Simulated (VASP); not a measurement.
# How speed settings change a VASP run on TiSi2 (Zhiqinite), part 3 of 3

Aim: find what the speed settings change for TiSi2 (Zhiqinite), and what they cost. The series runs use PBEsol. The start is a cell from a database of measured crystal structures.

VASP 6.6.1; PBEsol; plane waves and PAW (Ti_sv, Si).

Still holding for the runs below: The k-mesh is coarse for a metal.

So far. Step 10 (Speed settings: NSIM = 8): Against the first of the series the energy stays within 0.01 meV an atom; the pressure moves by -0.03 GPa, after 15 cycles in 9.8 s.

The database entry behind the starting cell is an old determination (1939), so it need not match the best structure at ambient conditions.

## (11) Speed settings: ALGO = Fast

INCAR

```
SYSTEM = TiSi2
PREC = Accurate
ENCUT = 400
EDIFF = 1E-06
NELM = 100
ISMEAR = -1
SIGMA = 0.05
LREAL = .FALSE.
ALGO = Fast
GGA = PS
NBANDS = 26
LASPH = .TRUE.
LORBIT = 11
LWAVE = .FALSE.
LCHARG = .FALSE.
KPAR = 8
ISIF = 2
```

POSCAR

```
TiSi2
1.0
    0.0000000000      4.1180000000      4.2615000000
    2.3865000000      0.0000000000      4.2615000000
    2.3865000000      4.1180000000      0.0000000000
Ti Si
2 4
Direct
    0.7500000000      0.7500000000      0.7500000000
    0.5000000000      0.5000000000      0.5000000000
    0.0830000000      0.4170000000      0.0830000000
    0.4170000000      0.0830000000      0.4170000000
    0.1670000000      0.8330000000      0.1670000000
    0.8330000000      0.1670000000      0.8330000000
```

KPOINTS

```
Automatic mesh
0
Gamma
6 6 6
0 0 0
```

The projector-augmented-wave data sets are Ti_sv and Si (PBE family, release 64).

The run is started by

```
> mpirun -np 8 vasp_std
```

What it wrote:

```text
[... set-up lines as in an earlier step ...]
 entering main loop
       N       E                     dE             d eps       ncg     rms          rms(c)
[... 5 cycles as in an earlier step ...]
RMM:   6    -0.437004063638E+02    0.36850E+01   -0.28491E+01  3735   0.347E+01    0.495E+00
RMM:   7    -0.437244451857E+02   -0.24039E-01   -0.30129E+00  3979   0.963E+00    0.390E+00
RMM:   8    -0.436800862449E+02    0.44359E-01   -0.79704E-01  3473   0.616E+00    0.149E+00
RMM:   9    -0.436832844341E+02   -0.31982E-02   -0.57277E-01  3821   0.441E+00    0.685E-01
[...]
RMM:  40    -0.436925951972E+02   -0.84771E-06   -0.11990E-05  2257   0.140E-02    0.764E-03
RMM:  41    -0.436925962251E+02   -0.10279E-05   -0.14711E-05  2432   0.138E-02    0.730E-03
RMM:  42    -0.436925969846E+02   -0.75959E-06   -0.96473E-06  2284   0.134E-02
   1 F= -.43692597E+02 E0= -.43685402E+02  d E =-.143907E-01
```

Wall time 24 s (8 MPI ranks of Intel Xeon 6975P-C (Granite Rapids), shared host); peak memory 2 GiB; 3 min of CPU time.

Parts of OUTCAR (step 11):

```text
  Total       -0.5368926     -0.9595014     -1.4534062      0.0000000      0.0000000      0.0000000
  in kB      -10.2696990    -18.3533743    -27.8008024      0.0000000      0.0000000      0.0000000
  external PRESSURE =     -18.8079586 kB  Pullay stress =       0.0000000 kB

 POSITION                                       TOTAL-FORCE (eV/Angst)
 -----------------------------------------------------------------------------------
      3.57975      6.17700      6.39225        -0.000000      0.000000      0.000000
      2.38650      4.11800      4.26150         0.000000     -0.000000      0.000000
      1.19325      0.68359      2.13075        -0.000000      0.139751      0.000000
      1.19325      3.43441      2.13075        -0.000000     -0.139751      0.000000
      2.38650      1.37541      4.26150        -0.000000     -0.139751     -0.000000
      2.38650      6.86059      4.26150        -0.000000      0.139751     -0.000000
 -----------------------------------------------------------------------------------
    total drift:                               -0.000000     -0.000000      0.000000

  FREE ENERGIE OF THE ION-ELECTRON SYSTEM (eV)
  ---------------------------------------------------
  free  energy   TOTEN  =       -43.6925969846 eV

  energy  without entropy=      -43.6782062876  energy(sigma->0) =      -43.68540164

[... 2 parts as in an earlier step ...]

[... 1 further part left out ...]
[key lines of the parts left out:]
E-fermi :  10.1972
```

Against the first of the series the energy stays within 0.01 meV an atom; the pressure moves by -0.03 GPa, after 42 cycles in 24 s.

## (12) Speed settings: ISYM = 0

Changes to INCAR since step 11:

```diff
@@ -8,3 +8,3 @@
 LREAL = .FALSE.
-ALGO = Fast
+ALGO = Normal
 GGA = PS
@@ -17 +17,2 @@
 ISIF = 2
+ISYM = 0
```

POSCAR is that of step 11.

KPOINTS is that of step 11.

The run is started by

```
> mpirun -np 8 vasp_std
```

What it wrote:

```text
[... set-up lines as in an earlier step ...]
 entering main loop
       N       E                     dE             d eps       ncg     rms          rms(c)
DAV:   1     0.341692387340E+03    0.34169E+03   -0.16546E+04  5824   0.137E+03
DAV:   2    -0.317427916105E+01   -0.34487E+03   -0.33913E+03  5856   0.417E+02
DAV:   3    -0.443136859701E+02   -0.41139E+02   -0.40359E+02 10300   0.121E+02
DAV:   4    -0.472058792976E+02   -0.28922E+01   -0.28828E+01  7896   0.295E+01
[...]
DAV:  13    -0.436926066676E+02    0.79237E-05   -0.27753E-04  8036   0.146E-01    0.974E-03
DAV:  14    -0.436926058145E+02    0.85310E-06   -0.19416E-05  7912   0.398E-02    0.788E-03
DAV:  15    -0.436926056199E+02    0.19462E-06   -0.18661E-06  5396   0.106E-02
   1 F= -.43692606E+02 E0= -.43685410E+02  d E =-.143913E-01
```

Wall time 17 s (8 MPI ranks); peak memory 2.3 GiB.

OUTCAR, selected parts (step 12):

```text
  Total       -0.5400533     -0.9621204     -1.4562053      0.0000719      0.0001098      0.0000763
  in kB      -10.3301575    -18.4034710    -27.8543435      0.0013760      0.0020998      0.0014587
  external PRESSURE =     -18.8626573 kB  Pullay stress =       0.0000000 kB

 POSITION                                       TOTAL-FORCE (eV/Angst)
 -----------------------------------------------------------------------------------
      3.57975      6.17700      6.39225        -0.000030      0.000005      0.000000
      2.38650      4.11800      4.26150         0.000009     -0.000006     -0.000012
      1.19325      0.68359      2.13075         0.000010      0.140034      0.000011
      1.19325      3.43441      2.13075         0.000001     -0.140034     -0.000006
      2.38650      1.37541      4.26150         0.000000     -0.140043     -0.000005
      2.38650      6.86059      4.26150         0.000010      0.140044      0.000013
 -----------------------------------------------------------------------------------
    total drift:                               -0.000027     -0.000002     -0.000017

  FREE ENERGIE OF THE ION-ELECTRON SYSTEM (eV)
  ---------------------------------------------------
  free  energy   TOTEN  =       -43.6926056199 eV

  energy  without entropy=      -43.6782143304  energy(sigma->0) =      -43.68540998

[... 1 part as in an earlier step ...]

[... 2 further parts left out ...]
[key lines of the parts left out:]
E-fermi :  10.1976
```

Against the first of the series the energy stays within 0.01 meV an atom; the pressure moves by -0.03 GPa, after 15 cycles in 17 s.

## (13) Speed settings: PREC = Normal

Changes to INCAR since step 12:

```diff
@@ -1,3 +1,3 @@
 SYSTEM = TiSi2
-PREC = Accurate
+PREC = Normal
 ENCUT = 400
@@ -17,2 +17 @@
 ISIF = 2
-ISYM = 0
```

POSCAR is that of step 12.

KPOINTS is that of step 12.

The run is started by

```
> mpirun -np 8 vasp_std
```

What it wrote:

```text
[... set-up lines as in an earlier step ...]
 entering main loop
       N       E                     dE             d eps       ncg     rms          rms(c)
DAV:   1     0.341477400746E+03    0.34148E+03   -0.16557E+04  2392   0.137E+03
DAV:   2    -0.260440116049E+01   -0.34408E+03   -0.33817E+03  2404   0.416E+02
DAV:   3    -0.443230351181E+02   -0.41719E+02   -0.40927E+02  4222   0.121E+02
DAV:   4    -0.472073620766E+02   -0.28843E+01   -0.28759E+01  3216   0.296E+01
[...]
DAV:  12    -0.436926529620E+02    0.38399E-04   -0.66811E-04  3430   0.201E-01    0.157E-02
DAV:  13    -0.436926495206E+02    0.34413E-05   -0.45334E-05  3308   0.593E-02    0.135E-02
DAV:  14    -0.436926488085E+02    0.71207E-06   -0.25320E-06  2524   0.130E-02
   1 F= -.43692649E+02 E0= -.43685453E+02  d E =-.143915E-01
```

Elapsed: 5 s, on 8 MPI ranks; peak memory 1.4 GiB; 34 s of CPU time.

OUTCAR, selected parts (step 13):

```text
  Total       -0.5309161     -0.9539022     -1.4471400      0.0000000      0.0000000      0.0000000
  in kB      -10.1553814    -18.2462731    -27.6809421      0.0000000      0.0000000      0.0000000
  external PRESSURE =     -18.6941989 kB  Pullay stress =       0.0000000 kB

 POSITION                                       TOTAL-FORCE (eV/Angst)
 -----------------------------------------------------------------------------------
      3.57975      6.17700      6.39225         0.000000      0.000000     -0.000000
      2.38650      4.11800      4.26150         0.000000      0.000000      0.000000
      1.19325      0.68359      2.13075         0.000000      0.139999     -0.000000
      1.19325      3.43441      2.13075         0.000000     -0.139999     -0.000000
      2.38650      1.37541      4.26150         0.000000     -0.139999      0.000000
      2.38650      6.86059      4.26150         0.000000      0.139999      0.000000
 -----------------------------------------------------------------------------------
    total drift:                                0.000000     -0.000000      0.000000

  FREE ENERGIE OF THE ION-ELECTRON SYSTEM (eV)
  ---------------------------------------------------
  free  energy   TOTEN  =       -43.6926488085 eV

  energy  without entropy=      -43.6782573381  energy(sigma->0) =      -43.68545307

[... 2 parts as in an earlier step ...]

[... 1 further part left out ...]
[key lines of the parts left out:]
E-fermi :  10.1974
```

Against the first of the series the energy moves by -0.01 meV an atom and the pressure by -0.02 GPa, after 14 cycles in 5 s.

## (14) Speed settings: LPLANE off

Changes to INCAR since step 13:

```diff
@@ -1,3 +1,3 @@
 SYSTEM = TiSi2
-PREC = Normal
+PREC = Accurate
 ENCUT = 400
@@ -17 +17,2 @@
 ISIF = 2
+LPLANE = .FALSE.
```

POSCAR is that of step 13.

KPOINTS is that of step 13.

The run is started by

```
> mpirun -np 8 vasp_std
```

What it wrote:

```text
[... set-up lines as in an earlier step ...]
 entering main loop
       N       E                     dE             d eps       ncg     rms          rms(c)
[... 14 cycles as in an earlier step ...]
   1 F= -.43692605E+02 E0= -.43685409E+02  d E =-.143915E-01
```

Run time: 8.4 s. Hardware: 8 MPI ranks; peak memory 1.8 GiB.

OUTCAR, selected parts (step 14):

```text
[... 6 parts as in an earlier step ...]

[... 1 further part left out ...]
[key lines of the parts left out:]
E-fermi :  10.1974
```

Against the first of the series the energy stays within 0.01 meV an atom; the pressure moves by -0.02 GPa, after 14 cycles in 8.4 s.

## (15) The speed settings series as a table

This step: convergence of PBEsol results with the speed; plane waves and PAW (VASP 6.6.1).

Derived from the runs above.

Differences are taken from the run with PREC = Normal. Results of the series, by row:

| setting | status | energy less the reference (meV/atom) | pressure (GPa) | largest force difference (meV/Å) | SCF cycles | wall time (s) |
| --- | --- | --- | --- | --- | --- | --- |
| KPAR = 1, NCORE = 1 | converged | 0.00727 | -1.854 | 0.049 | 14 | 8.2 |
| KPAR = 1, NCORE = 2 | converged | 0.007252 | -1.857 | 0.052 | 14 | 6.8 |
| KPAR = 1, NCORE = 8 | converged | 0.007282 | -1.869 | 0.008 | 14 | 7 |
| KPAR = 2, NCORE = 1 | converged | 0.007252 | -1.857 | 0.052 | 14 | 6.8 |
| KPAR = 2, NCORE = 4 | converged | 0.007282 | -1.869 | 0.008 | 14 | 6.2 |
| KPAR = 8, NCORE = 1 | converged | 0.007282 | -1.869 | 0.008 | 14 | 7.8 |
| LREAL = Auto | converged | -0.2228 | -1.867 | 0.121 | 14 | 12.6 |
| NSIM = 1 | converged | 0.007275 | -1.869 | 0.056 | 14 | 6.8 |
| NSIM = 8 | converged | 0.00729 | -1.887 | 0.049 | 15 | 9.8 |
| ALGO = Fast | converged | 0.008572 | -1.881 | 0.248 | 42 | 24 |
| ISYM = 0 | converged | 0.007182 | -1.886 | 0.045 | 15 | 16.8 |
| PREC = Normal | converged | 0 | -1.869 | 0 | 14 | 5 |
| LPLANE = .FALSE. | converged | 0.007282 | -1.869 | 0.008 | 14 | 8.4 |

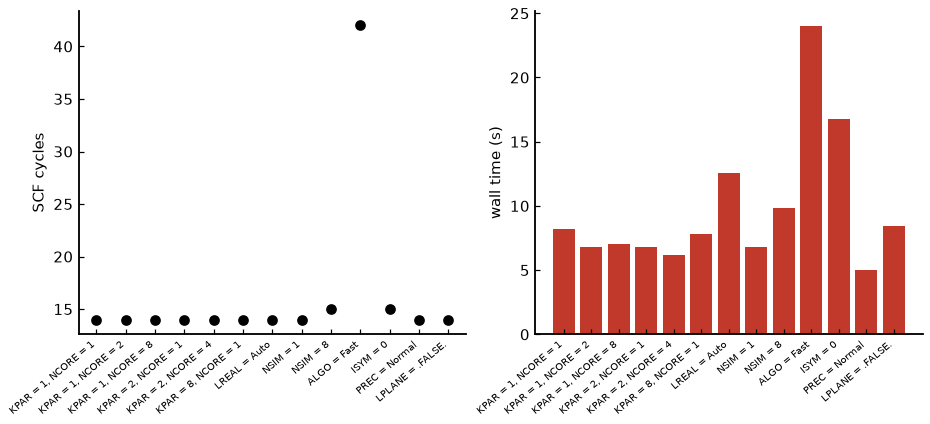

The SCF cycles and the wall time by setting.

## (16) Summary of results

* fastest of the speed settings: PREC = Normal (5 s)
* slowest of the speed settings: ALGO = Fast (24 s)
* spread of the pressure over the speed settings: 0.0330 GPa
* spread of the energy over the speed settings: 0.231 meV/atom

Among the speed settings, LREAL = Auto moves the energy most against PREC = Normal (-0.2 meV an atom, 0.1 meV/Å in forces), and NSIM = 8 the pressure (-0.02 GPa). No setting beats the 5 s of PREC = Normal by a fifth or more; the slowest converged run is ALGO = Fast, at 24 s. On a shared host such times are rough.

[Lines on the potential files, build, host, timing and source positions are cut from VASP's logs without a mark.]

[Logs are printed without paths, hosts, clocks, repeated set-up lines and the standing remarks that a program may print on its own settings, such as how far it seeks lower states.]

[Hosts, paths, dates, database ids (printed as entryN), source tags and the programs' standing remarks are cut or masked in the printed files.]

[A measured line is paired with the nearest computed mode of its activity, which favours agreement.]

[In band tables of VASP the shares of atoms and orbitals are scaled to a sum of 1 inside the atoms' spheres.]
